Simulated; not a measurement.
**Molecular dynamics, with input and output: GeH₄S₂O₂ (part 1 of 2)**

GeH₄S₂O₂, SMILES [OH][Ge]([OH])([SH])[SH], computed with RKS PBE-d3bjatm/6-31G*.

The geometry comes from this level: PBE0-D4/def2-TZVP. Figures and captions count atoms from 1; the log counts them from 0 in places.

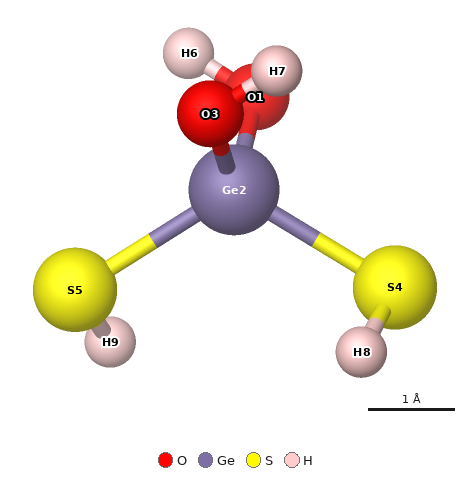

The starting structure (ball-and-stick view, seen at a tilt; atoms are numbered from 1 in the order of the input). Sticks mark near contacts.

Input:
```yaml
crystal:
  periodic: [false, false, false]
  atoms:
    - {symbol: O, position_ang: [-0.293278, 1.060866, -1.462213]}
    - {symbol: Ge, position_ang: [0.088419, 0.041220, -0.070932]}
    - {symbol: O, position_ang: [1.830874, -0.175858, 0.123033]}
    - {symbol: S, position_ang: [-0.975083, -1.811502, -0.603003]}
    - {symbol: S, position_ang: [-0.439020, 0.955788, 1.860963]}
    - {symbol: H, position_ang: [0.009890, 1.964782, -1.339045]}
    - {symbol: H, position_ang: [2.215836, -0.664412, -0.609960]}
    - {symbol: H, position_ang: [-0.604811, -2.412645, 0.540559]}
    - {symbol: H, position_ang: [-1.744328, 0.995460, 1.543499]}
basis:
  gaussian: {orbitals: "6-31G*"}
hamiltonian: {xc: {name: PBE}, dispersion: d3bjatm}
md: {timestep: 1 fs, n_steps: 20, ensemble: nvt_langevin, temperature: 700, initial_velocities: maxwell_boltzmann, friction: 0.01, seed: 28}
```

Machine: 4 threads of Intel Xeon, 15 GiB of memory available, shared host.

Command:
```bash
dft run in.yaml --threads 4 --pin off --events-out ev --progress --plain --max-ram 10444MiB
```

Log:
```
Functional definition: PBE
  name "PBE"
  cite "Perdew, Burke & Ernzerhof, Phys. Rev. Lett. 77, 3865 (1996) doi:10.1103/PhysRevLett.77.3865"
  parent pbe
  parameter kappa = 0.804
  parameter beta = 0.06672455060314922
  exchange = pbe_x(kappa = kappa, mu = beta*pi^2/3)
  correlation = pbe_c(beta = beta)
1237 factors; their error is unknown
mean field evaluation 1: about -82309.3787 eV, gradient 7.9e1 eV
mean field evaluation 2: about -82247.5975 eV, gradient 1.9e2 eV
mean field evaluation 4: about -82319.5234 eV, gradient 1.2e1 eV
mean field evaluation 8: about -82319.9215 eV, gradient 2.2e-1 eV
mean field evaluation 16: about -82319.8737 eV, gradient 2.7e-4 eV
mean field -82319.87366234 eV, -3025.1995586764 hartree, gradient 5.4e-5 eV, S^2 0.000000; 0 other end points of the search recorded, 0 dependent functions left out
the calculation of the forces begins
reference -82319.87370282 eV, -3025.1995601643 hartree; 42, 42 occupied and 69, 69 virtual orbitals, 1237 factors
md step     0: t =     0.00 fs  T =   622.2 K  F+E_penalty+E_count = -82320.11554878 eV  E_kin = 0.723856 eV  (27 SCF iters)
these checks for a lower state are left out or cut short: starts, cluster_reference, orbital_swaps, neighbouring_geometries, increment
1237 factors; their error is unknown
mean field -82319.79964187 eV, -3025.1968384744 hartree, gradient 2.1e-5 eV, S^2 0.000000; 0 other end points of the search recorded, 0 dependent functions left out
[... from here on the field's lines of each further geometry are left out, up to the last ...]
md step     1: t =     1.00 fs  T =   511.5 K  F+E_penalty+E_count = -82320.04075891 eV  E_kin = 0.595103 eV  (29 SCF iters, 3 dispersion substeps)
md step     2: t =     2.00 fs  T =   445.7 K  F+E_penalty+E_count = -82320.02056383 eV  E_kin = 0.518501 eV  (29 SCF iters, 3 dispersion substeps)
md step     3: t =     3.00 fs  T =   421.7 K  F+E_penalty+E_count = -82320.07539440 eV  E_kin = 0.490577 eV  (29 SCF iters, 3 dispersion substeps)
md step     4: t =     4.00 fs  T =   435.8 K  F+E_penalty+E_count = -82320.10587306 eV  E_kin = 0.506926 eV  (29 SCF iters, 3 dispersion substeps)
md step     5: t =     5.00 fs  T =   425.8 K  F+E_penalty+E_count = -82320.09413622 eV  E_kin = 0.495292 eV  (29 SCF iters, 3 dispersion substeps)
md step     6: t =     6.00 fs  T =   364.3 K  F+E_penalty+E_count = -82320.07800417 eV  E_kin = 0.423754 eV  (29 SCF iters, 3 dispersion substeps)
md step     7: t =     7.00 fs  T =   318.1 K  F+E_penalty+E_count = -82320.07412796 eV  E_kin = 0.370000 eV  (29 SCF iters, 3 dispersion substeps)
md step     8: t =     8.00 fs  T =   302.2 K  F+E_penalty+E_count = -82320.06063524 eV  E_kin = 0.351552 eV  (29 SCF iters, 3 dispersion substeps)
md step     9: t =     9.00 fs  T =   269.1 K  F+E_penalty+E_count = -82320.03403207 eV  E_kin = 0.313086 eV  (29 SCF iters, 3 dispersion substeps)
md step    10: t =    10.00 fs  T =   241.3 K  F+E_penalty+E_count = -82320.01930077 eV  E_kin = 0.280760 eV  (30 SCF iters, 3 dispersion substeps)
md step    11: t =    11.00 fs  T =   239.6 K  F+E_penalty+E_count = -82320.03161625 eV  E_kin = 0.278743 eV  (29 SCF iters, 3 dispersion substeps)
md step    12: t =    12.00 fs  T =   268.3 K  F+E_penalty+E_count = -82320.04180252 eV  E_kin = 0.312154 eV  (29 SCF iters, 3 dispersion substeps)
md step    13: t =    13.00 fs  T =   256.0 K  F+E_penalty+E_count = -82320.02652022 eV  E_kin = 0.297873 eV  (29 SCF iters, 3 dispersion substeps)
md step    14: t =    14.00 fs  T =   274.4 K  F+E_penalty+E_count = -82319.99884645 eV  E_kin = 0.319231 eV  (29 SCF iters, 3 dispersion substeps)
md step    15: t =    15.00 fs  T =   286.3 K  F+E_penalty+E_count = -82319.98697124 eV  E_kin = 0.333099 eV  (30 SCF iters, 3 dispersion substeps)
md step    16: t =    16.00 fs  T =   328.8 K  F+E_penalty+E_count = -82319.99795744 eV  E_kin = 0.382489 eV  (29 SCF iters, 3 dispersion substeps)
md step    17: t =    17.00 fs  T =   349.8 K  F+E_penalty+E_count = -82320.01220716 eV  E_kin = 0.406887 eV  (29 SCF iters, 3 dispersion substeps)
md step    18: t =    18.00 fs  T =   311.2 K  F+E_penalty+E_count = -82320.00674663 eV  E_kin = 0.362081 eV  (30 SCF iters, 3 dispersion substeps)
md step    19: t =    19.00 fs  T =   294.3 K  F+E_penalty+E_count = -82319.96442303 eV  E_kin = 0.342389 eV  (29 SCF iters, 3 dispersion substeps)
the calculation of the forces begins
reference -82319.68843235 eV, -3025.1927515999 hartree; 42, 42 occupied and 69, 69 virtual orbitals, 1237 factors
1237 factors; their error is unknown
mean field evaluation 192: about -82319.6884 eV, gradient 2.8e-2 eV
mean field -82319.68839164 eV, -3025.1927501038 hartree, gradient 2.0e-5 eV, S^2 0.000000; 1 other end points of the search recorded, 0 dependent functions left out
the calculation of the forces begins
reference -82319.68843235 eV, -3025.1927515999 hartree; 42, 42 occupied and 69, 69 virtual orbitals, 1237 factors
md step    20: t =    20.00 fs  T =   286.6 K  F+E_penalty+E_count = -82319.91985182 eV  E_kin = 0.333377 eV  (30 SCF iters, 3 dispersion substeps)
```

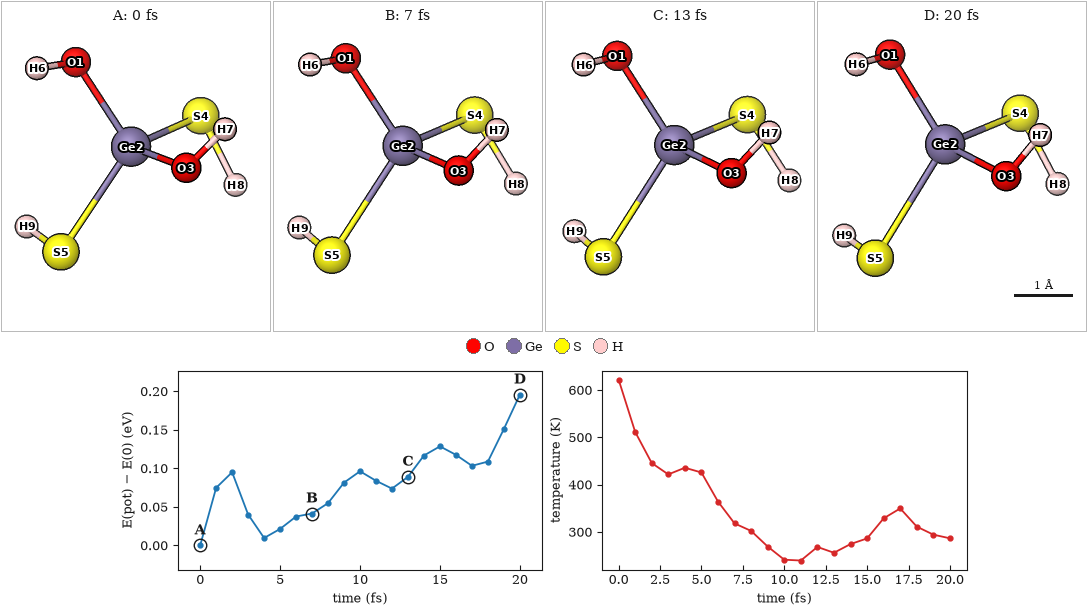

Frames of the molecular dynamics (ball-and-stick, seen at a tilt) above the curves, on which the letters mark them. The trajectory kept here has 21 frames over 20 fs. The temperature starts at 622 K, ranges from 240 to 622 K and averages 285 K over the second half. The potential energy ends 0.196 eV above its first value. After an unweighted best fit of the last frame on the first, the root-mean-square displacement is 0.12 Å.

```
Total energy: -82319.91989253 eV, -3025.2012576047 hartree
Atom 0 at    -0.431417     1.058579    -1.565654 Å, force     0.169781    -1.157893     0.662763 eV/Å
Atom 1 at     0.083210     0.073504    -0.108056 Å, force    -0.360045    -0.757949     0.781178 eV/Å
Atom 2 at     1.853841    -0.275664     0.215780 Å, force    -1.422122     1.300486     1.251073 eV/Å
Atom 3 at    -1.027727    -1.881869    -0.625455 Å, force     0.449838     0.406960     0.617757 eV/Å
Atom 4 at    -0.356637     0.976576     1.987422 Å, force    -0.580698    -0.349003    -1.127566 eV/Å
Atom 5 at    -0.007594     1.905510    -1.400909 Å, force     0.344450     1.151686    -0.076343 eV/Å
Atom 6 at     2.178824    -0.685522    -0.566107 Å, force     0.918656    -1.020677    -1.793692 eV/Å
Atom 7 at    -0.616661    -2.535340     0.525314 Å, force    -0.107672     0.354792    -0.450718 eV/Å
Atom 8 at    -1.724603     0.931344     1.753299 Å, force     0.587812     0.071599     0.135548 eV/Å
Dipole moment:     0.101325     0.087594    -0.087087 e Å
```

Trajectory as extended XYZ (Å, eV, eV/Å), 21 frames, from step=0 to step=20:
```
9
Properties=species:S:1:pos:R:3:forces:R:3 step=0 time_fs=0.0 energy=-82320.11555 temperature=622.2
O    -0.2933    1.0609   -1.4622   -0.5796  -0.4369  -0.8566
Ge    0.0884    0.0412   -0.0709   -0.1021  -0.0587   0.0885
O     1.8309   -0.1759    0.1230    0.4990   0.3795   0.9323
S    -0.9751   -1.8115   -0.6030   -0.3714  -0.1835  -0.4619
S    -0.4390    0.9558    1.8610    0.3034   0.1462   0.5211
H     0.0099    1.9648   -1.3390    0.3266   0.7812   0.2345
H     2.2158   -0.6644   -0.6100    0.2230  -0.4481  -0.7220
H    -0.6048   -2.4126    0.5406    0.1200  -0.1910   0.3683
H    -1.7443    0.9955    1.5435   -0.4191   0.0114  -0.1043
9
Properties=species:S:1:pos:R:3:forces:R:3 step=1 time_fs=1.0 energy=-82320.04076 temperature=511.5
O    -0.2975    1.0695   -1.4716   -0.5673  -0.7230  -0.6435
Ge    0.0889    0.0417   -0.0735   -0.2605   0.1070   0.0538
O     1.8267   -0.1833    0.1274   -0.0793   1.1189   2.0312
S    -0.9762   -1.8164   -0.6037   -0.5895   0.2593  -1.1774
S    -0.4355    0.9585    1.8701    0.9777   0.0573   0.5110
H     0.0245    1.9664   -1.3591    0.3805   0.8616   0.2622
H     2.2095   -0.6520   -0.5861    0.8567  -1.1910  -1.8539
H    -0.6200   -2.4259    0.5070    0.3627  -0.5278   1.0642
H    -1.7181    0.9919    1.5577   -1.0809   0.0376  -0.2475
9
Properties=species:S:1:pos:R:3:forces:R:3 step=2 time_fs=2.0 energy=-82320.02056 temperature=445.7
O    -0.3019    1.0762   -1.4810   -0.4755  -0.7234  -0.4435
Ge    0.0892    0.0424   -0.0764   -0.4247   0.2166   0.0266
O     1.8221   -0.1895    0.1323    0.0357   1.0343   1.9288
S    -0.9782   -1.8219   -0.6052   -0.6639   0.4877  -1.4554
S    -0.4314    0.9610    1.8788    1.3763  -0.0090   0.4518
H     0.0386    1.9705   -1.3751    0.3417   0.7003   0.2551
H     2.2122   -0.6491   -0.5856    0.8202  -1.1075  -1.7674
H    -0.6301   -2.4441    0.4894    0.4637  -0.6495   1.3287
H    -1.7018    0.9866    1.5681   -1.4735   0.0505  -0.3248
9
Properties=species:S:1:pos:R:3:forces:R:3 step=3 time_fs=3.0 energy=-82320.07539 temperature=421.7
O    -0.3070    1.0806   -1.4902   -0.3100  -0.4911  -0.2666
Ge    0.0896    0.0437   -0.0795   -0.5784   0.2643   0.0088
O     1.8178   -0.1940    0.1374    0.7668   0.2916   0.7820
S    -0.9804   -1.8271   -0.6075   -0.6113   0.4854  -1.3286
S    -0.4270    0.9631    1.8870    1.2435  -0.0512   0.2885
H     0.0508    1.9765   -1.3876    0.2171   0.3532   0.2223
H     2.2248   -0.6563   -0.6044    0.1716  -0.3583  -0.6177
H    -0.6364   -2.4694    0.4832    0.4361  -0.5441   1.1888
H    -1.7014    0.9833    1.5729   -1.3354   0.0502  -0.2776
9
Properties=species:S:1:pos:R:3:forces:R:3 step=4 time_fs=4.0 energy=-82320.10587 temperature=435.8
O    -0.3119    1.0844   -1.4985   -0.0730  -0.0802  -0.0956
Ge    0.0901    0.0453   -0.0824   -0.7074   0.2849   0.0092
O     1.8141   -0.1976    0.1427    1.4974  -0.4004  -0.3331
S    -0.9823   -1.8315   -0.6097   -0.4819   0.3017  -0.9388
S    -0.4220    0.9656    1.8955    0.7309  -0.0848   0.0417
H     0.0623    1.9859   -1.3934    0.0143  -0.1441   0.1663
H     2.2412   -0.6680   -0.6244   -0.4870   0.3442   0.5080
H    -0.6421   -2.5012    0.4856    0.3249  -0.2681   0.7808
H    -1.7125    0.9830    1.5725   -0.8182   0.0468  -0.1385
9
Properties=species:S:1:pos:R:3:forces:R:3 step=5 time_fs=5.0 energy=-82320.09414 temperature=425.8
O    -0.3172    1.0879   -1.5062    0.1410   0.2338   0.0668
Ge    0.0905    0.0467   -0.0848   -0.8173   0.3050   0.0255
O     1.8112   -0.2009    0.1482    1.8970  -0.7485  -0.9296
S    -0.9847   -1.8360   -0.6118   -0.3167   0.0331  -0.4348
S    -0.4166    0.9687    1.9045    0.0531  -0.1203  -0.2513
H     0.0734    1.9930   -1.3971   -0.1617  -0.5343   0.1130
H     2.2511   -0.6745   -0.6359   -0.8357   0.6982   1.0990
H    -0.6469   -2.5344    0.4947    0.1809   0.0875   0.2634
H    -1.7310    0.9791    1.5694   -0.1406   0.0455   0.0480
```

Run time: the run behind this (9 atoms in its input) took 18 s on 4 threads of Intel Xeon Platinum 8488C. The machine was shared, and the program was a development build.
